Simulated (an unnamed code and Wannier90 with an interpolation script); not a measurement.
# What G₀W₀ does to the density of states of SiO₂

SiO₂ in the tetragonal space group I4̄2d; a = 4.748 Å and c = 7.488 Å. LDA levels and G₀W₀ quasiparticle levels, both computed with the unnamed code and interpolated to a dense mesh through Wannier functions; each level is drawn as a Gaussian (σ = 0.21 eV), and only the bands next to the gap are shown, the empty ones as far up as the interpolation can be trusted.

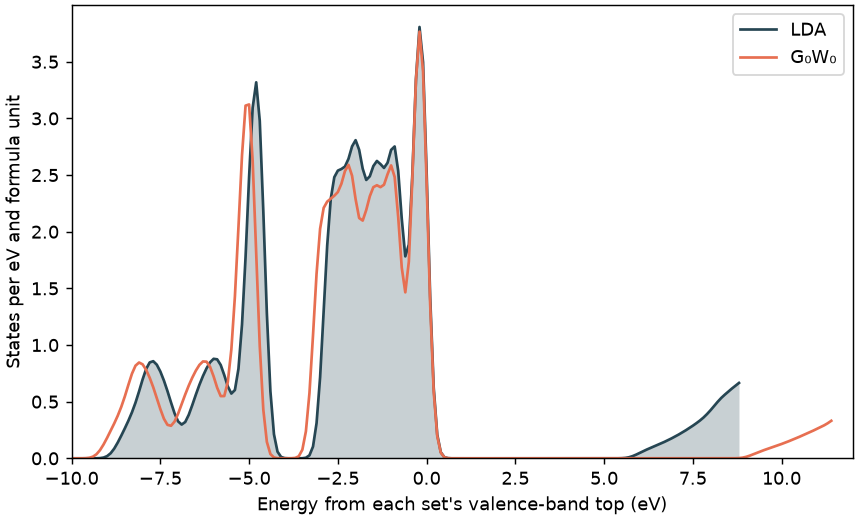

The quasiparticle correction widens the gap from 5.82 to 9.06 eV. Basis and mesh are finite, so the G₀W₀ gap isn't fully converged. It also depends on the LDA levels that it starts from. SiO₂ normally takes another structure (P3₁21).

Wall times in the study that this comes from, which may hold more runs than are used here (LDA, SiO2, 6 atoms, k-mesh 6×6×6), on shared hosts:

| program | run | cutoff | empty bands | screening cutoff | frequencies | hardware | wall time |
| --- | --- | --- | --- | --- | --- | --- | --- |
| unnamed code | G0W0 | 420 eV | 352 | 150 eV | contour deformation | 8 threads of Arm Neoverse V2 | 35 min |

Each time is that of one step. Some steps read the files of earlier runs, which need not all be listed here.
